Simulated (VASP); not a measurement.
# PbTe: electron bands, by element

PbTe, cubic, space group Fm3̄m (No. 225), with a = 6.462 Å. Calculated in VASP with the LDA functional (a plane-wave cutoff of 350 eV and 6 × 6 × 6 k-points). The size of the dots shows how much of each state lies on each element, as shares of the weight projected on atoms.

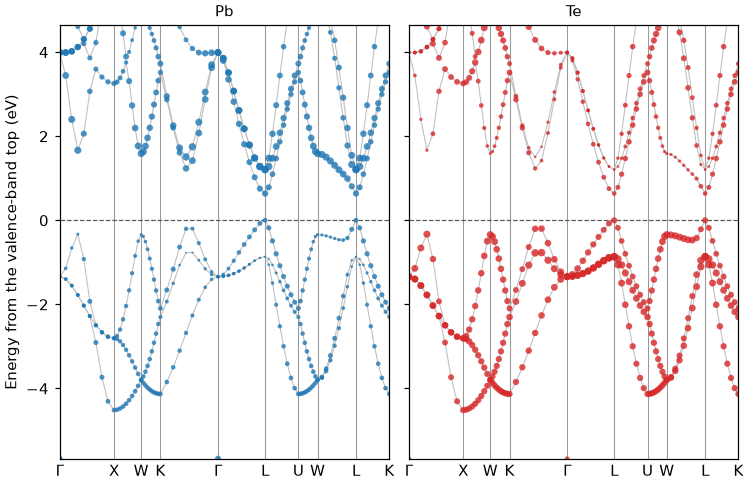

At the valence-band top, at L, 60 % of the weight lies on Te and 40 % on Pb. At the conduction-band bottom, at L, 65 % of the weight lies on Pb and 35 % on Te. Both band edges lie at L on this path. The smallest gap on the path, 0.64 eV, is a vertical one to within 0.01 eV. Spin–orbit coupling is left out; with Pb and Te in the crystal it would split and shift some of these bands, gaps included.

Cost of the run (VASP, SCF and bands, LDA, TePb, 2 atoms, k-mesh 6×6×6, cutoff 350 eV): 10 s of wall time on 4 MPI ranks of AMD EPYC 9R14 (Zen 4), shared host.
